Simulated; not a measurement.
**Field-gradient calculation of Si8HBr31 (charge +1) (part 1 of 2)**

The run: field-gradient calculation of Si8HBr31 (defect cell, 40 atoms in the cell, total charge +1). Method and program: DFT, PBE, plane waves, PAW, no spin polarisation.

The structure derives from an entry of the Crystallography Open Database. Figures and captions count atoms from 1; the log counts them from 0 in places.

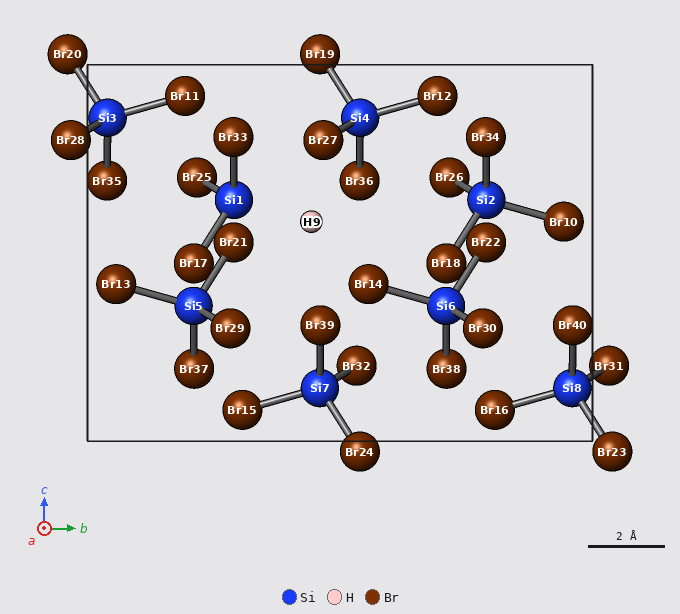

**Figure 1.** The structure as given in the input (ball-and-stick view of the cell of the calculation, along the a axis; atoms are numbered from 1 in the order of the input).

**The input**
```yaml
crystal:
  lattice:
    - [10.1319, 0.0, 0.0]
    - [0.0, 13.4004, 0.0]
    - [-2.2448813154, 0.0, 9.9897738258]
  atoms:
    - { symbol: Si, position: [0.2458, 0.2899, 0.6408] }
    - { symbol: Si, position: [0.2458, 0.7899, 0.6408] }
    - { symbol: Si, position: [0.7542, 0.0399, 0.8592] }
    - { symbol: Si, position: [0.7542, 0.5399, 0.8592] }
    - { symbol: Si, position: [0.7542, 0.2101, 0.3592] }
    - { symbol: Si, position: [0.7542, 0.7101, 0.3592] }
    - { symbol: Si, position: [0.2458, 0.4601, 0.1408] }
    - { symbol: Si, position: [0.2458, 0.9601, 0.1408] }
    - { symbol: H, position: [0.191587, 0.443192, 0.583029] }
    - { symbol: Br, position: [0.191587, 0.943192, 0.583029] }
    - { symbol: Br, position: [0.808413, 0.193192, 0.916971] }
    - { symbol: Br, position: [0.808413, 0.693192, 0.916971] }
    - { symbol: Br, position: [0.808413, 0.056808, 0.416971] }
    - { symbol: Br, position: [0.808413, 0.556808, 0.416971] }
    - { symbol: Br, position: [0.191587, 0.306808, 0.083029] }
    - { symbol: Br, position: [0.191587, 0.806808, 0.083029] }
    - { symbol: Br, position: [0.2945, 0.2105965, 0.472209] }
    - { symbol: Br, position: [0.2945, 0.7105965, 0.472209] }
    - { symbol: Br, position: [0.7055, 0.4605965, 0.027791] }
    - { symbol: Br, position: [0.7055, 0.9605965, 0.027791] }
    - { symbol: Br, position: [0.7055, 0.2894035, 0.527791] }
    - { symbol: Br, position: [0.7055, 0.7894035, 0.527791] }
    - { symbol: Br, position: [0.2945, 0.0394035, 0.972209] }
    - { symbol: Br, position: [0.2945, 0.5394035, 0.972209] }
    - { symbol: Br, position: [0.076449, 0.2169715, 0.700362] }
    - { symbol: Br, position: [0.076449, 0.7169715, 0.700362] }
    - { symbol: Br, position: [0.923551, 0.4669715, 0.799638] }
    - { symbol: Br, position: [0.923551, 0.9669715, 0.799638] }
    - { symbol: Br, position: [0.923551, 0.2830285, 0.299638] }
    - { symbol: Br, position: [0.923551, 0.7830285, 0.299638] }
    - { symbol: Br, position: [0.076449, 0.0330285, 0.200362] }
    - { symbol: Br, position: [0.076449, 0.5330285, 0.200362] }
    - { symbol: Br, position: [0.420504, 0.2888805, 0.80772] }
    - { symbol: Br, position: [0.420504, 0.7888805, 0.80772] }
    - { symbol: Br, position: [0.579496, 0.0388805, 0.69228] }
    - { symbol: Br, position: [0.579496, 0.5388805, 0.69228] }
    - { symbol: Br, position: [0.579496, 0.2111195, 0.19228] }
    - { symbol: Br, position: [0.579496, 0.7111195, 0.19228] }
    - { symbol: Br, position: [0.420504, 0.4611195, 0.30772] }
    - { symbol: Br, position: [0.420504, 0.9611195, 0.30772] }
kpoints:
  mp_grid: { grid: [2, 2, 2] }
scf:
  occupations: { method: fermi_dirac, width: 0.01 }
hamiltonian:
  xc: pbe
  pseudopotentials: { kind: paw }
output:
  forces: true
  stress: true
  populations: true
  efg:
    quadrupole_moments_barn: { H: 0.00285783, Br: 0.2579 }
    contact_densities: true
basis:
  xc_grid: 3
total_charge: 1
```

Run on 4 threads of Arm Neoverse V2, 24 GiB of memory available, shared host.

Launched with:
```bash
dft run input.yaml --threads 4 --pin off --max-ram 8192MiB --backend cpu --events-out ev --progress --plain --runs-dir out
```

**Output**
```
Engine: dft, aarch64-unknown-linux-gnu
Pseudopotentials: kind: paw
Pseudopotential: Si, paw, valence charge 4, recommended cutoff 420 eV (normal), Si.paw
Pseudopotential: H, paw, valence charge 1, recommended cutoff 420 eV (normal), H.paw
Pseudopotential: Br, paw, valence charge 7, recommended cutoff 420 eV (normal), Br.paw
Functional definition: PBE
  parameter kappa = 0.804
  parameter beta = 0.06672455060314922
  exchange = pbe_x(kappa = kappa, mu = beta*pi^2/3)
  correlation = pbe_c(beta = beta)
Crystal: 40 atoms, lattice volume = 1356.327 Å³
Basis set: ecut = 420 eV, 26481 PW (Γ), exchange–correlation on 216×270×216 points (27 copies of the dense FFT grid, shifted against one another)
Bands: 165, of which v1, the nominal top of the filled ones, is band 125 counted from 1 (124 counted from 0)
Symmetry: 1 space group operations
Space group: P1 (ITA 1), of the structure as read, at distance tolerance 1.1e-4 Å
k-points: 8
Non-local potential: Si, projectors of the file, l = 0: 2, l = 1: 2, l = 2: 2
Non-local potential: H, projectors of the file, l = 0: 2, l = 1: 1
Non-local potential: Br, projectors of the file, l = 0: 2, l = 1: 2, l = 2: 2
PAW form: soft (Blöchl's): semilocal exchange-correlation on the pseudo side does not see the compensation charge
PAW one-centre angular grid: Si, 110 points (default); XC on 64 Gauss nodes
PAW one-centre angular grid: H, 110 points (default); XC on 64 Gauss nodes
PAW one-centre angular grid: Br, 110 points (default); XC on 64 Gauss nodes
Initial density: superposition of atomic densities (neutral atoms scaled as one to the charged cell's electrons: chi_scale 0, normalization atom), corrected by the library's trained network
Initial wavefunctions: pseudopotential atomic-orbital guess
Functional: x = pbe(κ = 0.804, μ = 0.2195149727645171), c = pbe(β = 0.06672455060314922)
SCF iter   1: F=—  HF=-91410.958311 eV  |F-HF|=—  |Δ(HF+E_count)|=         —  Δρ=6.73e-3  dr2=2.15e0  ethr=1.77e-3  ⟨swp⟩=8.8  Hψ=7036  notcnv=0  defer=62
preconditioner: auto → LDOS  [metal: Δε(μ)=0.004 eV  Ē_g=10.973 eV  σ=0.010 eV  W_gap=0.09  n_scr=196 (ndim 8)  ℏωp=15.9 eV  f_vac=0.047  D(μ)=42.36/eV (n_scr^D=304)  β→1.0]
SCF iter   2: F=—  HF=-91410.904233 eV  |F-HF|=—  |Δ(HF+E_count)|=   5.41e-2  Δρ=3.55e-3  dr2=8.23e-1  ethr=8.62e-4  ⟨swp⟩=2.0  Hψ=1584  notcnv=0  defer=256
SCF iter   3: F=—  HF=-91410.814507 eV  |F-HF|=—  |Δ(HF+E_count)|=   8.97e-2  Δρ=1.91e-3  dr2=2.15e-1  ethr=3.31e-4  ⟨swp⟩=2.0  Hψ=1136  notcnv=0  defer=256
SCF iter   4: F=—  HF=-91410.800810 eV  |F-HF|=—  |Δ(HF+E_count)|=   1.37e-2  Δρ=1.24e-3  dr2=5.89e-2  ethr=8.65e-5  ⟨swp⟩=3.0  Hψ=1152  notcnv=0  defer=256
SCF iter   5: F=—  HF=-91410.793585 eV  |F-HF|=—  |Δ(HF+E_count)|=   7.22e-3  Δρ=7.84e-4  dr2=3.13e-2  ethr=2.37e-5  ⟨swp⟩=2.5  Hψ=1888  notcnv=0  defer=256
SCF iter   6: F=—  HF=-91410.791731 eV  |F-HF|=—  |Δ(HF+E_count)|=   1.85e-3  Δρ=6.62e-4  dr2=1.65e-2  ethr=1.26e-5  ⟨swp⟩=2.0  Hψ=1145  notcnv=0  defer=256
SCF iter   7: F=—  HF=-91410.790011 eV  |F-HF|=—  |Δ(HF+E_count)|=   1.72e-3  Δρ=4.58e-4  dr2=8.63e-3  ethr=6.62e-6  ⟨swp⟩=2.0  Hψ=1168  notcnv=0  defer=256
SCF iter   8: F=—  HF=-91410.788751 eV  |F-HF|=—  |Δ(HF+E_count)|=   1.26e-3  Δρ=2.55e-4  dr2=2.88e-3  ethr=3.47e-6  ⟨swp⟩=2.5  Hψ=2055  notcnv=0  defer=256
SCF iter   9: F=—  HF=-91410.788275 eV  |F-HF|=—  |Δ(HF+E_count)|=   4.77e-4  Δρ=1.50e-4  dr2=1.22e-3  ethr=1.16e-6  ⟨swp⟩=2.4  Hψ=1776  notcnv=0  defer=256
SCF iter  10: F=—  HF=-91410.788160 eV  |F-HF|=—  |Δ(HF+E_count)|=   1.15e-4  Δρ=9.98e-5  dr2=5.01e-4  ethr=4.92e-7  ⟨swp⟩=1.0  Hψ=1064  notcnv=0  defer=256
SCF iter  11: F=—  HF=-91410.788069 eV  |F-HF|=—  |Δ(HF+E_count)|=   9.10e-5  Δρ=5.34e-5  dr2=1.26e-4  ethr=2.01e-7  ⟨swp⟩=2.8  Hψ=1818  notcnv=0  defer=256
SCF iter  12: F=—  HF=-91410.788053 eV  |F-HF|=—  |Δ(HF+E_count)|=   1.53e-5  Δρ=3.30e-5  dr2=4.72e-5  ethr=5.07e-8  ⟨swp⟩=2.8  Hψ=1850  notcnv=0  defer=256
SCF iter  13: F=—  HF=-91410.788438 eV  |F-HF|=—  |Δ(HF+E_count)|=   3.85e-4  Δρ=2.27e-5  dr2=2.40e-5  ethr=1.90e-8  ⟨swp⟩=3.0  Hψ=1936  notcnv=0  defer=256
SCF iter  14: F=—  HF=-91410.788434 eV  |F-HF|=—  |Δ(HF+E_count)|=   3.55e-6  Δρ=1.72e-5  dr2=1.29e-5  ethr=9.62e-9  ⟨swp⟩=2.0  Hψ=1267  notcnv=0  defer=256
SCF iter  15: F=—  HF=-91410.788432 eV  |F-HF|=—  |Δ(HF+E_count)|=   1.99e-6  Δρ=9.73e-6  dr2=4.28e-6  ethr=5.19e-9  ⟨swp⟩=3.0  Hψ=1871  notcnv=0  defer=256
SCF iter  16: F=—  HF=-91410.788432 eV  |F-HF|=—  |Δ(HF+E_count)|=   6.19e-7  Δρ=5.75e-6  dr2=1.01e-6  ethr=1.72e-9  ⟨swp⟩=2.0  Hψ=1734  notcnv=0  defer=256
SCF iter  17: F=—  HF=-91410.788432 eV  |F-HF|=—  |Δ(HF+E_count)|=   6.27e-8  Δρ=4.86e-6  dr2=6.25e-7  ethr=4.06e-10  ⟨swp⟩=2.1  Hψ=1598  notcnv=0  defer=256
SCF iter  18: F=—  HF=-91410.788432 eV  |F-HF|=—  |Δ(HF+E_count)|=   3.77e-8  Δρ=4.09e-6  dr2=3.95e-7  ethr=2.51e-10  ⟨swp⟩=1.8  Hψ=1612  notcnv=0  defer=256
SCF iter  19: F=—  HF=-91410.788432 eV  |F-HF|=—  |Δ(HF+E_count)|=   3.13e-8  Δρ=3.00e-6  dr2=1.94e-7  ethr=1.59e-10  ⟨swp⟩=2.0  Hψ=1719  notcnv=0  defer=256
SCF iter  20: F=—  HF=-91410.788432 eV  |F-HF|=—  |Δ(HF+E_count)|=   6.82e-9  Δρ=2.17e-6  dr2=1.08e-7  ethr=4.02e-11  ⟨swp⟩=20.4  Hψ=8617  notcnv=0
SCF iter  21: F=-91410.788432 eV  HF=-91410.788432 eV  |F-HF|=3.37e-8  |Δ(HF+E_count)|=  1.60e-10  Δρ=1.51e-6  dr2=5.67e-8  ethr=4.02e-11  ⟨swp⟩=4.0  Hψ=3467  notcnv=0
SCF 1 converged in 21 iterations: F = -91410.788432 eV  dr2 = 5.67e-8
  greatest PAW one-centre occupation: 0.920 electrons in one spin orbital (limit 2), on the Br atom at site 24 (counted from 0), in its partial waves of l = 0
```

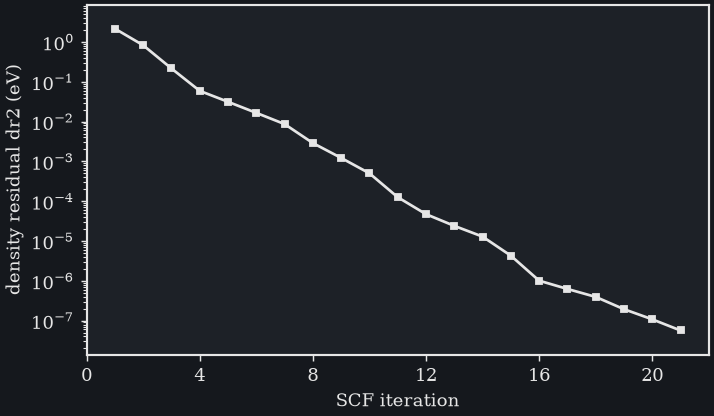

**Figure 2.** Convergence of the self-consistent field: density residual dr2 against the SCF iteration. The residual falls at every step.

```
SCF converged after 21 iterations
Free energy (F): -91410.788432 eV
Harris-Foulkes:  -91410.788432 eV  (|F-HF|=3.37e-8)
Internal energy: -91410.772095 eV  (E = F + TS)
E sigma→0 (E₀):  -91410.780263 eV
Entropy (-TS):   -0.016336 eV (-0.408 meV/atom)
Fermi energy:    0.468220 eV
--- Per-component energies (eV) ---
  E_band       = -1097.633078
  E_kinetic    = 4469.710493
  E_local      = -9012.901825  (includes V_loc(G=0)·N_el)
  E_nonlocal   = 2383.028846
  E_hartree    = 2507.536834
  E_xc         = -8628.841735
  E_vxc        = -3568.412385  (∫ρ·V_xc dr)
  E_paw        = -73752.482477  (= ΣΔE_a)
  E_vpaw       = -384.131450  (= ΣTr[D̂ρ^β])
  E_aug_tail   = -0.000849  (compensation charges beyond the density's cutoff)
  E_ewald      = -9376.821382
  E_smearing   = -0.016336  (= −TS)
  E_closure    = -0.000000  (closes the sum)
  E_deformation_potential = 7.811839  (in the stress; not in F)
  Σ components = -91410.788432   (vs F -91410.788432, Δ=0.00e0)
--- Forces (eV/Å), atoms counted from 1 ---
  atom   1  Si    -0.49256515     2.59995738    -0.70263113
  atom   2  Si     0.02074301    -0.02242522     0.03344066
  atom   3  Si    -0.01752194     0.01608447    -0.01051805
  atom   4  Si    -0.04325563    -0.00066991    -0.03545107
  atom   5  Si    -0.04694010    -0.00170958    -0.03047189
  atom   6  Si    -0.02145667     0.00055109    -0.03183527
  atom   7  Si    -0.00908134    -0.03825529     0.03157540
  atom   8  Si     0.00903739    -0.00922689     0.03379723
  atom   9  H      0.53178924    -2.59655491     0.72808418
  atom  10  Br    -0.13400752     0.58802071    -0.15316869
  atom  11  Br     0.12403493     0.57780911     0.14229959
  atom  12  Br     0.12821044     0.58059618     0.14654400
  atom  13  Br     0.13167796    -0.58127336     0.14370707
  atom  14  Br     0.13699909    -0.58939486     0.15218735
  atom  15  Br    -0.12317953    -0.57105433    -0.13876799
  atom  16  Br    -0.12057142    -0.57263356    -0.14716189
  atom  17  Br     0.21325377    -0.08988513    -0.46094530
  atom  18  Br     0.26198829    -0.34710518    -0.44865219
  atom  19  Br    -0.26665039    -0.31107085     0.45740115
  atom  20  Br    -0.27521240    -0.31780590     0.45927666
  atom  21  Br    -0.27355560     0.31664965     0.45902376
  atom  22  Br    -0.27341058     0.31432795     0.46199386
  atom  23  Br     0.28744961     0.31226622    -0.46616863
  atom  24  Br     0.28855438     0.32867684    -0.49677603
  atom  25  Br    -0.45776662    -0.06195764     0.10195273
  atom  26  Br    -0.45298090    -0.29355027     0.17288012
  atom  27  Br     0.49334408    -0.29672103    -0.18507228
  atom  28  Br     0.46711021    -0.28477819    -0.17829099
  atom  29  Br     0.48604804     0.29985772    -0.15676897
  atom  30  Br     0.46341359     0.28824118    -0.17919119
  atom  31  Br    -0.46326367     0.28385352     0.17426315
  atom  32  Br    -0.45140581     0.28048990     0.21110653
  atom  33  Br     0.31702300     0.16009528     0.33254909
  atom  34  Br     0.39439910    -0.02827686     0.45244983
  atom  35  Br    -0.41133394    -0.02556409    -0.45897044
  atom  36  Br    -0.40766328    -0.02757094    -0.46124375
  atom  37  Br    -0.39828765     0.02749395    -0.44306549
  atom  38  Br    -0.39272099     0.02758427    -0.45034825
  atom  39  Br     0.37811812     0.03191742     0.48343597
  atom  40  Br     0.39962428     0.03312604     0.45746402
  max |Σ_I F_I| component: 1.15e-4 eV/Å
--- Stress (GPa, compression-positive) ---
        2.519366       0.164528      -0.068203
        0.164528       1.776393       0.228178
       -0.068203       0.228178       2.514053
  P = ⅓ Tr σ = 2.2699 GPa (22.699 kbar)
--- PAW observables at the nuclei: V_zz in 10²¹ V/m², potentials from the cell's mean, atoms counted from 1 ---
  atom   1  Si V_zz =    +1.258435   η = 0.0114   by run symmetry: allowed
            electrostatic potential = -1352.061314 V   contact ρ = 12810.070151 e/Å³
  atom   2  Si V_zz =    -0.025179   η = 0.4275   by run symmetry: allowed
            electrostatic potential = -1352.194942 V   contact ρ = 12808.060771 e/Å³
  atom   3  Si V_zz =    +0.032630   η = 0.7674   by run symmetry: allowed
            electrostatic potential = -1352.185200 V   contact ρ = 12808.061485 e/Å³
  atom   4  Si V_zz =    +0.054912   η = 0.5080   by run symmetry: allowed
            electrostatic potential = -1352.178474 V   contact ρ = 12808.044140 e/Å³
  atom   5  Si V_zz =    +0.021359   η = 0.4528   by run symmetry: allowed
            electrostatic potential = -1352.198372 V   contact ρ = 12808.060299 e/Å³
  atom   6  Si V_zz =    +0.017816   η = 0.8029   by run symmetry: allowed
            electrostatic potential = -1352.181765 V   contact ρ = 12808.060351 e/Å³
  atom   7  Si V_zz =    -0.037333   η = 0.5851   by run symmetry: allowed
            electrostatic potential = -1352.204669 V   contact ρ = 12808.063019 e/Å³
  atom   8  Si V_zz =    -0.026878   η = 0.3433   by run symmetry: allowed
            electrostatic potential = -1352.192315 V   contact ρ = 12808.061314 e/Å³
  atom   9  H  V_zz =    -0.058897   η = 0.0439   by run symmetry: allowed   C_q = -0.0041 MHz
            electrostatic potential = -36.331799 V   contact ρ = 2.111006 e/Å³
  atom  10  Br V_zz =   +46.610191   η = 0.0604   by run symmetry: allowed   C_q = +290.6609 MHz
            electrostatic potential = -4903.482689 V   contact ρ = 293245.513805 e/Å³
  atom  11  Br V_zz =   +46.696658   η = 0.0469   by run symmetry: allowed   C_q = +291.2001 MHz
            electrostatic potential = -4903.485078 V   contact ρ = 293245.605434 e/Å³
  atom  12  Br V_zz =   +46.441406   η = 0.0659   by run symmetry: allowed   C_q = +289.6083 MHz
            electrostatic potential = -4903.469430 V   contact ρ = 293245.720102 e/Å³
  atom  13  Br V_zz =   +46.531083   η = 0.0431   by run symmetry: allowed   C_q = +290.1676 MHz
            electrostatic potential = -4903.487139 V   contact ρ = 293245.620435 e/Å³
  atom  14  Br V_zz =   +46.304861   η = 0.0642   by run symmetry: allowed   C_q = +288.7569 MHz
            electrostatic potential = -4903.460772 V   contact ρ = 293245.761669 e/Å³
  atom  15  Br V_zz =   +47.122938   η = 0.0365   by run symmetry: allowed   C_q = +293.8584 MHz
            electrostatic potential = -4903.530310 V   contact ρ = 293245.382788 e/Å³
  atom  16  Br V_zz =   +46.631337   η = 0.0563   by run symmetry: allowed   C_q = +290.7928 MHz
            electrostatic potential = -4903.488228 V   contact ρ = 293245.660982 e/Å³
  atom  17  Br V_zz =   +48.074567   η = 0.0922   by run symmetry: allowed   C_q = +299.7927 MHz
            electrostatic potential = -4903.314580 V   contact ρ = 293246.563616 e/Å³
  atom  18  Br V_zz =   +46.160238   η = 0.0628   by run symmetry: allowed   C_q = +287.8550 MHz
            electrostatic potential = -4903.474237 V   contact ρ = 293245.878813 e/Å³
  atom  19  Br V_zz =   +46.485110   η = 0.0224   by run symmetry: allowed   C_q = +289.8809 MHz
            electrostatic potential = -4903.475754 V   contact ρ = 293245.735342 e/Å³
  atom  20  Br V_zz =   +46.376600   η = 0.0233   by run symmetry: allowed   C_q = +289.2042 MHz
            electrostatic potential = -4903.471910 V   contact ρ = 293245.756690 e/Å³
  atom  21  Br V_zz =   +46.532604   η = 0.0277   by run symmetry: allowed   C_q = +290.1770 MHz
            electrostatic potential = -4903.492574 V   contact ρ = 293245.611152 e/Å³
  atom  22  Br V_zz =   +46.247211   η = 0.0460   by run symmetry: allowed   C_q = +288.3973 MHz
            electrostatic potential = -4903.462626 V   contact ρ = 293245.796210 e/Å³
  atom  23  Br V_zz =   +46.393047   η = 0.0315   by run symmetry: allowed   C_q = +289.3068 MHz
```

Timing: the run behind this (40 atoms in its input) took 79 s of wall time on 4 threads of Arm Neoverse V2. The machine was shared with other jobs. The program was a development build.
